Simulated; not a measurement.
# Magnetic order in a calculation of K₂MnF₄

K₂MnF₄, tetragonal, space group I4/mmm (No. 139). Collinear spins, PBE+U. Arrows show the moments; their direction in space is only a way to draw them. Other atoms are drawn small. Thin lines mark a cell that repeats in the calculation.

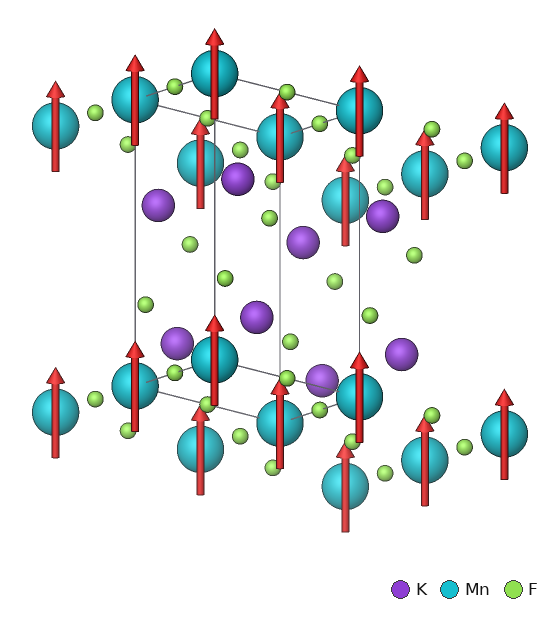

The Mn atoms carry 4.19 μB each, as the program attributes them to the atoms. The cell that ran holds one such atom, so the moments of all Mn atoms are parallel by construction. Whether this order is the lowest in energy takes runs of other orders to tell.

Measured cost: 16 s on 4 threads of Arm Neoverse V1, shared host (SCF, PBE+U, spin-polarised, K2MnF4, 7 atoms, k-mesh 8×8×8, cutoff 420 eV).
